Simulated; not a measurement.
# A sum rule for SrBi₂O₆

SrBi₂O₆, trigonal, space group P3̄1m (No. 162), a = 5.541 Å and c = 5.340 Å. The program computed the response with PBE, for independent particles, on a mesh of 6 × 6 × 4 k-points, with Gaussian lines of 0.17 eV full width. The field points along the optic axis.

By the Kramers–Kronig relation, ε₂ at all energies fixes ε₁ at zero, which with the ions held still is ε∞.

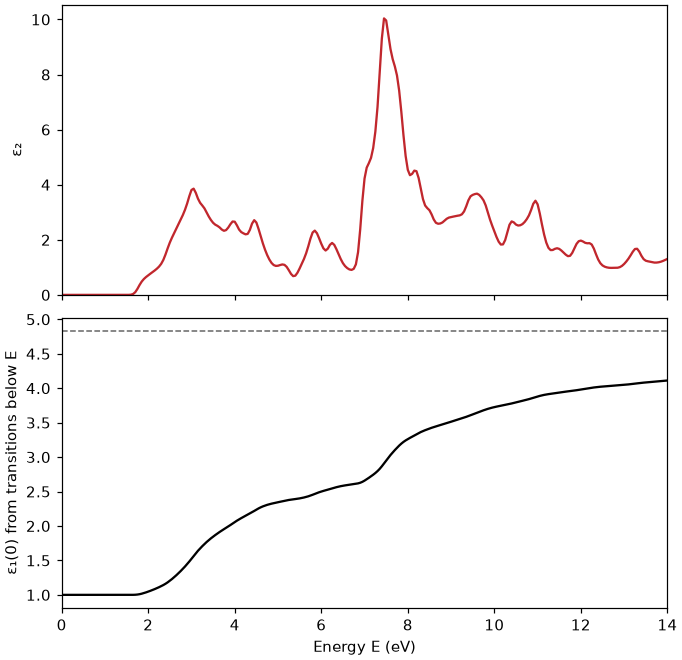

The lower curve adds up the transitions by ε₁(0) = 1 + (2/π) ∫ ε₂(E)/E dE, from zero to the energy on the axis. The dashed line marks where the run's own curve of ε₁ starts, 4.83. Half of what exceeds 1 is reached at 7.5 eV; transitions above 10 eV add 1.11. The integral ends at 4.11; the missing 0.72 belongs to transitions beyond the plot. Weighted with E instead of 1/E, the same integral counts electrons: up to 14 eV it comes to 15.5 electrons for each SrBi₂O₆.

Without local fields ε∞ as a rule comes out larger than with them. The attraction between electron and hole is left out; it would move strength to lower energies. PBE as a rule gives too small a gap, while the missing spin–orbit coupling, sizeable for Bi, as a rule widens it.

Cost of the run (SCF and optical response, PBE, SrBi2O6, 9 atoms, k-mesh 5×5×4, cutoff 420 eV, dense mesh 6×6×4): 88 s of wall time on 4 threads of Intel Xeon Platinum 8488C (Sapphire Rapids), shared host.
